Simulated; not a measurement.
# Monte Carlo simulation of the spins in FeO

Wuestite (FeO) in the cubic space group Fm3̄m, with a = 4.311 Å. Classical Heisenberg spins (512 of them), simulated by Monte Carlo with exchange couplings computed with PBEsol with a Hubbard term (U − J = 4.5 eV on Fe, a chosen value on which the result depends).

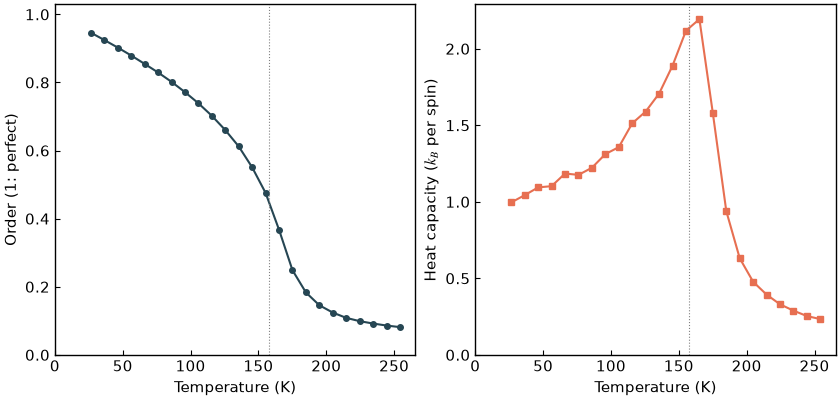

The heat capacity peaks near 158 K, where the antiferromagnetic order breaks down; the grid of temperatures makes this uncertain by some 10 K. Mean-field theory with the same couplings puts the transition at 225 K, about 40 % higher, because it leaves out the fluctuations of neighbouring spins. The measured transition lies at 198 K. Above the peak a little order remains because the simulated piece of crystal is finite, and the scatter of the points is statistical. Towards low temperature the heat capacity tends to one k_B per spin, not to zero: the spins are classical vectors.

Run time: 26 min on 4 threads of Arm Neoverse V1, shared host (SCF, exchange couplings and bands, from a saved state, PBEsol+U, spin-polarised, FeO, 4 atoms, k-mesh 12×12×6, cutoff 420 eV). The earlier runs whose files it reads are not counted.
